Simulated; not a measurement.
**Geometry relaxation of HCl**

HCl, computed with RKS PBE0-D4/def2-TZVP.

Figures and captions count atoms from 1; the log counts them from 0 in places.

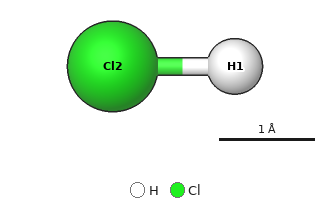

*The structure as given in the input (ball-and-stick view, seen at a tilt; atoms are numbered from 1 in the order of the input).*

Bond lengths as drawn: Cl–H 1.28 Å.

**The input**
```yaml
crystal:
  periodic: [false, false, false]
  atoms:
    - {symbol: H, position_ang: [0.252298, 2.020728, -0.665390]}
    - {symbol: Cl, position_ang: [0.525092, 3.087186, -1.326393]}
basis:
  gaussian: {orbitals: def2-TZVP}
hamiltonian: {xc: pbe0, dispersion: d4}
relax: {f_tol: 0.005, max_steps: 200}
```

Hardware: 4 CPU threads, shared host.

Command:
```bash
dft run in.yaml --threads 4 --pin off --events-out ev --progress --plain --max-ram 66560MiB --backend cpu
```

**Log**
```
Functional definition: PBE0
  name "PBE0"
  cite "Adamo & Barone, J. Chem. Phys. 110, 6158 (1999) doi:10.1063/1.478522"
  cite "Perdew, Burke & Ernzerhof, Phys. Rev. Lett. 77, 3865 (1996) doi:10.1103/PhysRevLett.77.3865"
  parent pbe
  parameter a = 0.25
  parameter kappa = 0.804
  parameter beta = 0.06672455060314922
  exchange = (1 - a)*pbe_x(kappa = kappa, mu = beta*pi^2/3) + a*exact_x
  correlation = pbe_c(beta = beta)
312 factors; their error is unknown
mean field evaluation 1: about -12535.0593 eV, gradient 9.4e0 eV
mean field evaluation 2: about -12535.1403 eV, gradient 8.7e0 eV
mean field evaluation 4: about -12535.2774 eV, gradient 2.2e-1 eV
mean field evaluation 8: about -12535.3160 eV, gradient 5.7e-4 eV
mean field -12535.31603104 eV, -460.6643673982 hartree, gradient 4.2e-5 eV, S^2 0.000000; 0 other end points of the search recorded, 0 dependent functions left out
the calculation of the forces begins
reference -12535.31604641 eV, -460.6643679631 hartree; 9, 9 occupied and 34, 34 virtual orbitals, 312 factors
relax step   1: F+E_penalty+E_count = -12535.32061300 eV  Δ(F+E_penalty+E_count) = +0.000e0 eV  max|allowed force component| = 1.362e-1 eV/Å  Δτ_max = 0.0000 Å  (21 SCF iters, accepted)
these checks for a lower state are left out or cut short: starts, cluster_reference, orbital_swaps, neighbouring_geometries, increment
312 factors; their error is unknown
mean field evaluation 16: about -12535.3164 eV, gradient 9.6e-6 eV
mean field -12535.31638715 eV, -460.6643804850 hartree, gradient 9.9e-6 eV, S^2 0.000000; 0 other end points of the search recorded, 0 dependent functions left out
the calculation of the forces begins
reference -12535.31640250 eV, -460.6643810493 hartree; 9, 9 occupied and 34, 34 virtual orbitals, 312 factors
relax step   2: F+E_penalty+E_count = -12535.32096670 eV  Δ(F+E_penalty+E_count) = -3.537e-4 eV  max|allowed force component| = 5.555e-2 eV/Å  Δτ_max = 0.0015 Å  (26 SCF iters, accepted)
these checks for a lower state are left out or cut short: starts, cluster_reference, orbital_swaps, neighbouring_geometries, increment
312 factors; their error is unknown
mean field -12535.31645842 eV, -460.6643831041 hartree, gradient 6.6e-6 eV, S^2 0.000000; 0 other end points of the search recorded, 0 dependent functions left out
the calculation of the forces begins
reference -12535.31647376 eV, -460.6643836680 hartree; 9, 9 occupied and 34, 34 virtual orbitals, 312 factors
relax step   3: F+E_penalty+E_count = -12535.32103631 eV  Δ(F+E_penalty+E_count) = -6.961e-5 eV  max|allowed force component| = 4.694e-4 eV/Å  Δτ_max = 0.0010 Å  (19 SCF iters, accepted)
312 factors; their error is unknown
mean field evaluation 32: about -12535.2772 eV, gradient 6.1e-1 eV
```

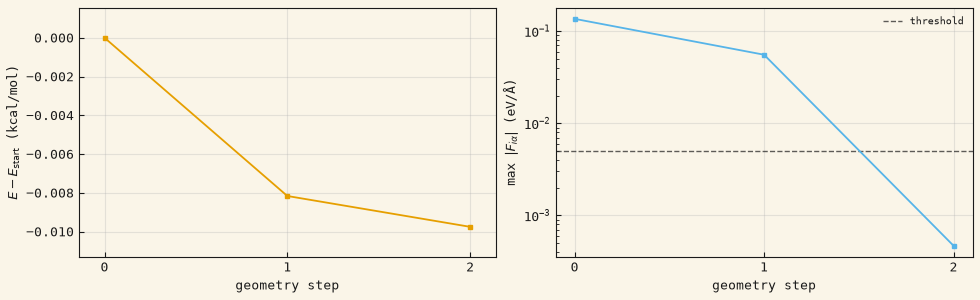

*Progress of the relaxation, step by step (the first geometry is step 0 here and step 1 in the log).*

Over 2 geometry steps the energy falls by 0.01 kcal/mol. The largest force component goes from 0.14 to 0.00047 eV/Å. No atom moves by more than 0.005 Å after the best rigid fit. Among the contacts that change: H1–Cl2 1.284 → 1.279 Å. (Atoms are counted from 1 in the order of the input.)

```
mean field -12535.31645842 eV, -460.6643831041 hartree, gradient 6.7e-6 eV, S^2 0.000000; 1 other end points of the search recorded, 0 dependent functions left out
the calculation of the forces begins
reference -12535.31647376 eV, -460.6643836680 hartree; 9, 9 occupied and 34, 34 virtual orbitals, 312 factors
Total energy: -12535.32105165 eV, -460.6645519025 hartree
Atom 0 at     0.252846     2.022869    -0.666717 Å, force    -0.000120    -0.000469     0.000291 eV/Å
Atom 1 at     0.524544     3.085045    -1.325066 Å, force     0.000120     0.000469    -0.000291 eV/Å
Dipole moment:    -0.055793    -0.218117     0.135191 e Å
```

**Trajectory as extended XYZ (Å, eV, eV/Å), 3 frames, from step=1 to step=3**
```
2
Properties=species:S:1:pos:R:3:forces:R:3 step=1 energy=-12535.32061
H     0.2523    2.0207   -0.6654    0.0348   0.1362  -0.0844
Cl    0.5251    3.0872   -1.3264   -0.0348  -0.1362   0.0844
2
Properties=species:S:1:pos:R:3:forces:R:3 step=2 energy=-12535.32097
H     0.2526    2.0220   -0.6662    0.0142   0.0556  -0.0344
Cl    0.5248    3.0859   -1.3256   -0.0142  -0.0556   0.0344
2
Properties=species:S:1:pos:R:3:forces:R:3 step=3 energy=-12535.32104
H     0.2528    2.0229   -0.6667   -0.0001  -0.0005   0.0003
Cl    0.5245    3.0850   -1.3251    0.0001   0.0005  -0.0003
```

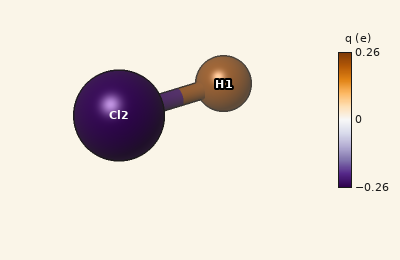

*Mulliken charges, as the colour of each atom (ball-and-stick view, seen at a tilt; atoms are numbered from 1 in the order of the input; Mulliken charges depend strongly on the basis).*

By element: H +0.25 and Cl −0.25 e.

**Key numbers**

```json
{"quantity": "outcome", "value": "converged"}
{"quantity": "total energy", "value": "−12535.3211 eV"}
{"quantity": "mean-field energy", "value": "−12535.3165 eV"}
{"quantity": "dispersion energy", "value": "−0.0046 eV"}
{"quantity": "SCF solution under orbital rotations", "value": "stable"}
{"quantity": "largest force (length of the vector) at the end", "value": "0.001 eV/Å"}
{"quantity": "dipole moment", "value": "1.26 D"}
{"quantity": "peak memory", "value": "0.71 GiB"}
```

Run time: the PBE0-D4/def2-TZVP relaxation behind this (2 atoms in its input) took 0.5 s (wall time) on 4 threads of AMD EPYC 7R13. The machine was shared, so the time is rough. The program was a development build.
